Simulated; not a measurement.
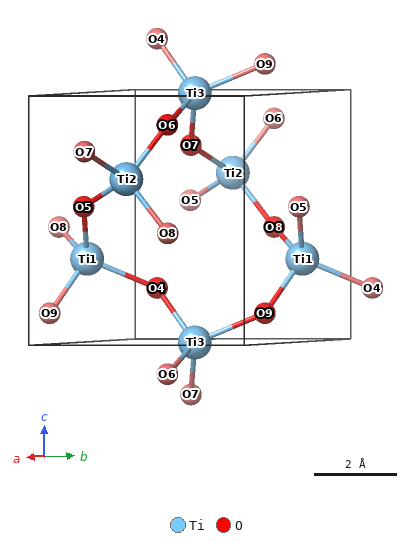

**Figure 1.** The structure (ball-and-stick view of the cell of the calculation, seen at an oblique angle; neighbours outside the cell are drawn fainter; atoms are numbered from 1 in the order of the input).

## Single-point calculation, with input and output: TiO₂

The run: single-point calculation of TiO₂ (P3₁21, 9 atoms in the cell). Method and program: DFT PBE, scalar-relativistic, plane waves, PAW; levels and slopes on a dense k mesh at the converged density, no spin polarisation.

The structure derives from an entry of the Crystallography Open Database. Figures and captions count atoms from 1; the log counts them from 0 in places.

The input:
```yaml
crystal:
  lattice:
    - [5.291, 0.0, 0.0]
    - [-2.6455, 4.58214041, 0.0]
    - [0.0, 0.0, 6.133]
  atoms:
    - { symbol: Ti, position: [0.453, 0.0, 0.33333333] }
    - { symbol: Ti, position: [0.0, 0.453, 0.66666667] }
    - { symbol: Ti, position: [0.547, 0.547, 0.0] }
    - { symbol: O, position: [0.408, 0.303, 0.215] }
    - { symbol: O, position: [0.697, 0.105, 0.54833333] }
    - { symbol: O, position: [0.895, 0.592, 0.88166667] }
    - { symbol: O, position: [0.303, 0.408, 0.785] }
    - { symbol: O, position: [0.105, 0.697, 0.45166667] }
    - { symbol: O, position: [0.592, 0.895, 0.11833333] }
basis:
  ecutwfc: 420
kpoints:
  mp_grid: { grid: [12, 12, 8] }
hamiltonian:
  xc: pbe
  pseudopotentials: { kind: paw }
scf:
  occupations: { method: gaussian, width: 0.05 }
output:
  forces: true
  eigenvalues: true
  eigenstates:
    nscf_kmesh: { grid: [18, 18, 14] }
    top_band: c6
    de_dk: true
    localisation: true
  stress: true
checkpoint:
  write: ck
  compress: false
  write_wavefunctions: false
  write_every: 100000
```

Machine: 4 threads of Arm Neoverse N1, 98 GiB of memory available, shared host.

Command:
```bash
dft run input.yaml --threads 4 --pin off --max-ram 9216MiB --backend cpu --events-out ev --progress --plain --runs-dir out
```

Output:
```
Engine: dft, aarch64-unknown-linux-gnu
Pseudopotentials: kind: paw
Pseudopotential: Ti, paw, valence charge 12, recommended cutoff 420 eV (normal), Ti.paw
Pseudopotential: O, paw, valence charge 6, recommended cutoff 420 eV (normal), O.paw
Functional definition: PBE
  parameter kappa = 0.804
  parameter beta = 0.06672455060314922
  exchange = pbe_x(kappa = kappa, mu = beta*pi^2/3)
  correlation = pbe_c(beta = beta)
Crystal: 9 atoms, lattice volume = 148.689 Å³
Basis set: ecut = 420 eV, 2943 PW (Γ), exchange–correlation on 72×72×90 points (8 copies of the dense FFT grid, shifted against one another)
Bands: 45, of which v1, the nominal top of the filled ones, is band 36 counted from 1 (35 counted from 0)
Symmetry: 6 space group operations
Space group: P3121 (ITA 152), of the structure as read, at distance tolerance 5.3e-5 Å
k-points: 131 of 1152 (time reversal used)
Non-local potential: Ti, projectors of the file, l = 0: 3, l = 1: 2, l = 2: 3, l = 3: 1
Non-local potential: O, projectors of the file, l = 0: 2, l = 1: 2, l = 2: 1
PAW form: soft (Blöchl's): semilocal exchange-correlation on the pseudo side does not see the compensation charge
PAW one-centre angular grid: Ti, 590 points (default); XC on 64 Gauss nodes
PAW one-centre angular grid: O, 110 points (default); XC on 64 Gauss nodes
Initial density: superposition of atomic densities (neutral atoms: chi_scale 0, normalization atom), corrected by the library's trained network
Initial wavefunctions: pseudopotential atomic-orbital guess
Functional: x = pbe(κ = 0.804, μ = 0.2195149727645171), c = pbe(β = 0.06672455060314922)
SCF iter   1: F=—  HF=-10915.195781 eV  |F-HF|=—  |Δ(HF+E_count)|=         —  Δρ=3.05e-3  dr2=4.87e-3  ethr=1.77e-3  ⟨swp⟩=5.1  Hψ=23275  notcnv=0
preconditioner: auto → Resta (q_TF=auto, 2.418 Å⁻¹)  ε∞=5.3  [insulator: Δε(μ)=3.829 eV  Ē_g=10.199 eV  σ=0.050 eV  W_gap=1.00  n_scr=28 (ndim 8)  ℏωp=21.1 eV  f_vac=0.244  D(μ)=0.00/eV (n_scr^D=0)  ε∞_Penn≈5.3]
SCF iter   2: F=—  HF=-10915.197158 eV  |F-HF|=—  |Δ(HF+E_count)|=   1.38e-3  Δρ=1.51e-3  dr2=1.46e-3  ethr=6.76e-6  ⟨swp⟩=2.0  Hψ=8996  notcnv=0
SCF iter   3: F=—  HF=-10915.198276 eV  |F-HF|=—  |Δ(HF+E_count)|=   1.12e-3  Δρ=8.86e-4  dr2=9.69e-4  ethr=2.02e-6  ⟨swp⟩=2.0  Hψ=7796  notcnv=0
SCF iter   4: F=—  HF=-10915.198326 eV  |F-HF|=—  |Δ(HF+E_count)|=   5.04e-5  Δρ=1.60e-4  dr2=5.06e-5  ethr=1.35e-6  ⟨swp⟩=2.0  Hψ=7662  notcnv=0
SCF iter   5: F=—  HF=-10915.198378 eV  |F-HF|=—  |Δ(HF+E_count)|=   5.20e-5  Δρ=5.86e-5  dr2=7.26e-6  ethr=7.03e-8  ⟨swp⟩=2.0  Hψ=7819  notcnv=0
SCF iter   6: F=—  HF=-10915.198388 eV  |F-HF|=—  |Δ(HF+E_count)|=   9.37e-6  Δρ=1.39e-5  dr2=3.59e-7  ethr=1.01e-8  ⟨swp⟩=2.0  Hψ=7968  notcnv=0
SCF iter   7: F=—  HF=-10915.198383 eV  |F-HF|=—  |Δ(HF+E_count)|=   4.93e-6  Δρ=3.67e-6  dr2=2.79e-8  ethr=4.99e-10  ⟨swp⟩=2.0  Hψ=8492  notcnv=0
SCF iter   8: F=—  HF=-10915.198383 eV  |F-HF|=—  |Δ(HF+E_count)|=   3.64e-8  Δρ=1.46e-6  dr2=3.96e-9  ethr=3.87e-11  ⟨swp⟩=2.0  Hψ=9804  notcnv=0
SCF iter   9: F=—  HF=-10915.198383 eV  |F-HF|=—  |Δ(HF+E_count)|=   4.82e-9  Δρ=3.64e-7  dr2=2.36e-10  ethr=5.50e-12  ⟨swp⟩=2.0  Hψ=9814  notcnv=0
SCF iter  10: F=-10915.198383 eV  HF=-10915.198383 eV  |F-HF|=7.28e-12  |Δ(HF+E_count)|=  2.36e-10  Δρ=7.41e-8  dr2=9.57e-12  ethr=1.00e-12  ⟨swp⟩=8.9  Hψ=29330  notcnv=0
SCF 1 converged in 10 iterations: F = -10915.198383 eV  dr2 = 9.57e-12
  greatest PAW one-centre occupation: 0.999 electrons in one spin orbital (limit 2), on the Ti atom at site 2 (counted from 0), in its partial waves of l = 0
```

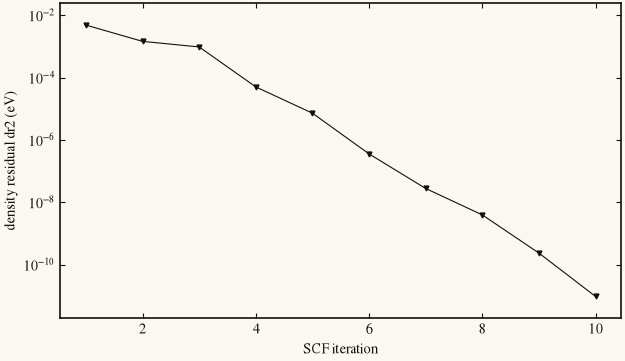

**Figure 2.** Convergence of the self-consistent field: density residual dr2 against the SCF iteration. The residual falls at every step.

```
NSCF: frozen V_eff on 458 k-points
SCF converged after 10 iterations
Free energy (F): -10915.198383 eV
Harris-Foulkes:  -10915.198383 eV  (|F-HF|=7.28e-12)
Internal energy: -10915.198383 eV  (E = F + TS)
E sigma→0 (E₀):  -10915.198383 eV
Fermi energy:    4.264168 eV
--- Per-component energies (eV) ---
  E_band       = -976.216273
  E_kinetic    = 1874.763628
  E_local      = -7232.772005  (includes V_loc(G=0)·N_el)
  E_nonlocal   = 300.019179
  E_hartree    = 2867.447741
  E_xc         = -736.651777
  E_vxc        = -932.123193  (∫ρ·V_xc dr)
  E_paw        = -4087.664530  (= ΣΔE_a)
  E_vpaw       = -721.014487  (= ΣTr[D̂ρ^β])
  E_aug_tail   = 0.015102  (compensation charges beyond the density's cutoff)
  E_ewald      = -3900.355721
  E_smearing   = -0.000000  (= −TS)
  E_closure    = -0.000000  (closes the sum)
  Σ components = -10915.198383   (vs F -10915.198383, Δ=0.00e0)
--- Forces (eV/Å), atoms counted from 1 ---
  atom   1  Ti    -2.18866058     0.00000000    -0.00000000
  atom   2  Ti     1.09433029    -1.89543567     0.00000000
  atom   3  Ti     1.09433029     1.89543567    -0.00000000
  atom   4  O      0.23034785    -1.30516016     1.47408975
  atom   5  O      1.01512793     0.85206717     1.47408975
  atom   6  O     -1.24547578     0.45309299     1.47408975
  atom   7  O     -1.24547578    -0.45309299    -1.47408975
  atom   8  O      0.23034785     1.30516016    -1.47408975
  atom   9  O      1.01512793    -0.85206717    -1.47408975
  max |Σ_I F_I| component: 8.88e-16 eV/Å
--- Stress (GPa, compression-positive) ---
        4.898273       0.000000       0.000000
       -0.000000       4.898273      -0.000000
        0.000000      -0.000000      10.111743
  P = ⅓ Tr σ = 6.6361 GPa (66.361 kbar)
--- Band table (eV; the first three rows and the last of 131) ---
  k-point 0: bands = ["-52.7150", "-52.6979", "-52.6979", "-29.2615", "-29.2615", "-29.2347", "-29.1849", "-29.1849", "-29.0547", "-29.0400", "-28.9842", "-28.9842", "-13.7369", "-13.0845", "-13.0845", "-12.9982", "-12.9982", "-12.9910", "-0.6023", "-0.6023", "-0.2422", "-0.2422", "-0.1773", "-0.0979", "-0.0716", "-0.0716", "0.0261", "0.8427", "0.8427", "0.9200", "1.5963", "1.5963", "1.6539", "2.0665", "2.0881", "2.0881", "6.1739", "6.6960", "6.6960", "7.1448", "7.1448", "7.2704", "7.8427", "7.9706", "7.9706"]
  k-point 1: bands = ["-52.7146", "-52.7007", "-52.6956", "-29.2756", "-29.2478", "-29.2341", "-29.1909", "-29.1753", "-29.0633", "-29.0344", "-28.9921", "-28.9769", "-13.7207", "-13.1790", "-13.0148", "-13.0023", "-12.9918", "-12.9850", "-0.6097", "-0.5919", "-0.3210", "-0.2483", "-0.2291", "-0.0684", "-0.0028", "-0.0016", "0.0346", "0.8035", "0.8456", "0.8891", "1.5054", "1.6432", "1.6630", "2.0876", "2.1044", "2.1273", "6.2284", "6.4912", "6.9107", "7.0107", "7.1585", "7.1727", "7.9324", "7.9459", "8.0061"]
  k-point 2: bands = ["-52.7134", "-52.7036", "-52.6938", "-29.2874", "-29.2376", "-29.2328", "-29.1948", "-29.1608", "-29.0794", "-29.0268", "-28.9998", "-28.9710", "-13.6734", "-13.2858", "-13.0036", "-12.9966", "-12.9940", "-12.9408", "-0.6116", "-0.5773", "-0.4081", "-0.3207", "-0.2580", "-0.0612", "0.0854", "0.1085", "0.1293", "0.7632", "0.7750", "0.8078", "1.4650", "1.6151", "1.6750", "2.1353", "2.1446", "2.2114", "6.3354", "6.3767", "6.8558", "6.9681", "7.0643", "7.0722", "7.8787", "8.0928", "8.1184"]
  k-point 130: bands = ["-52.7092", "-52.7008", "-52.7008", "-29.2711", "-29.2711", "-29.2615", "-29.1485", "-29.1485", "-29.0906", "-29.0120", "-28.9946", "-28.9946", "-13.4556", "-13.2533", "-13.2533", "-13.0125", "-12.9463", "-12.9463", "-0.5880", "-0.5880", "-0.2900", "-0.2900", "-0.2690", "-0.2584", "0.1637", "0.1637", "0.3288", "0.3728", "0.7529", "0.7529", "1.4843", "1.4843", "1.5237", "1.9453", "1.9453", "2.0864", "6.8741", "6.8741", "6.9802", "7.2353", "7.3451", "7.3451", "7.7588", "8.2612", "8.2612"]
--- Fermi surface from the table of eigenstates not read: on its mesh, or on one of the eight of every second point, the electrons fill whole bands (an insulator's do; a metal wants a denser output.eigenstates.nscf_kmesh) ---
```

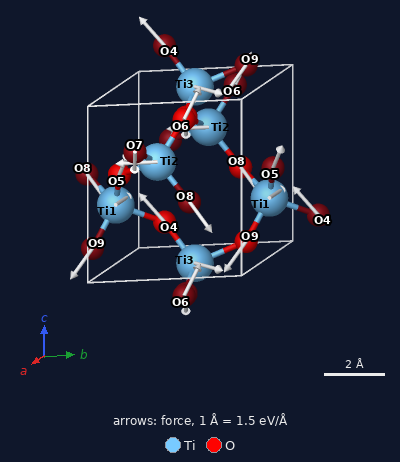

**Figure 3.** Forces on the atoms as white arrows (ball-and-stick view of the cell of the calculation, seen slightly off an axis; neighbours outside the cell are drawn fainter; atoms are numbered from 1 in the order of the input). The largest act on all 3 Ti atoms (2.19 eV/Å); all 6 O atoms (1.98 eV/Å). The geometry is not a stationary point of this energy.

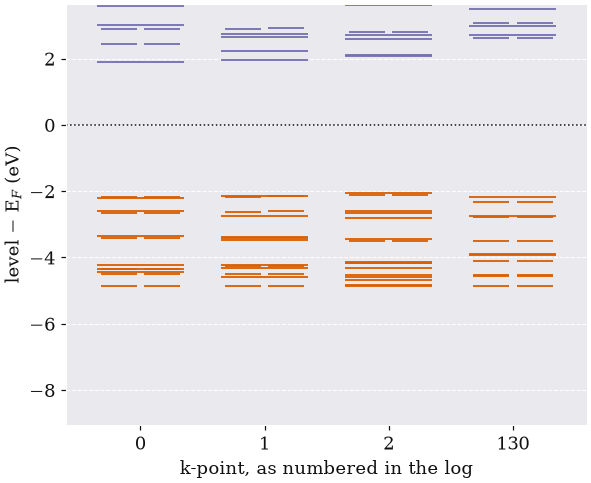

**Figure 4.** Kohn–Sham levels near the Fermi level (dotted) at the few k-points that the log prints; levels within 0.02 eV of each other stand side by side. Among these points the highest filled and lowest empty levels are 3.96 eV apart; the gap on the full mesh, 3.82 eV, has an edge at a point that isn't printed.

Results in brief:

```csv
quantity,value
outcome,converged
space group (tolerance 0.01 Å),P3₁21 (152)
electrons treated,72
free energy,−10915.1984 eV
Fermi energy,4.264 eV
gap on the k-point mesh,3.82 eV
pressure,6.64 GPa
largest force (length of the vector),2.189 eV/Å
wall time,2.9 min (CPU time 12 min)
peak memory,1.5 GiB
```
